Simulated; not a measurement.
# GdCd: spin-wave dispersion

GdCd in the cubic space group Pm3̄m; a = 3.760 Å. Magnons computed with PBEsol with a Hubbard term (U − J = 6.0 eV on Gd, a chosen value on which the result depends), from exchange couplings between the atomic moments.

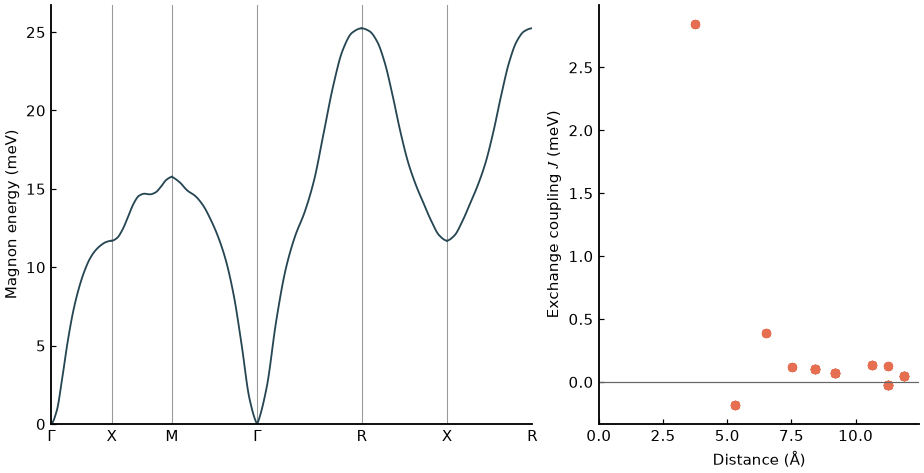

The order computed is ferromagnetic, with moments of 7.34 μB on Gd. Of the magnetic orders that were compared for this material it has the lowest energy; the real crystal may still order differently. The one branch reaches up to 25.2 meV, at R. The right-hand panel shows the strongest couplings. The largest, 2.8 meV between Gd atoms 3.76 Å apart, favours parallel moments. Energies are minus the sum of J e·e′ over all pairs, each counted twice, with unit vectors e. Spin–orbit coupling, which would open a small gap at Γ, and the damping by electron–hole excitations are left out. In a metal that damping can wash out the upper part of the spectrum.

Whether GdCd takes this structure at room conditions isn't tested here.

Cost of the run (SCF, exchange couplings and bands, from a saved state, PBEsol+U, spin-polarised, GdCd, 2 atoms, k-mesh 10×10×10, cutoff 420 eV): 88 s of wall time on 4 threads of Arm Neoverse V1, shared host. The earlier runs whose files it reads are not counted.
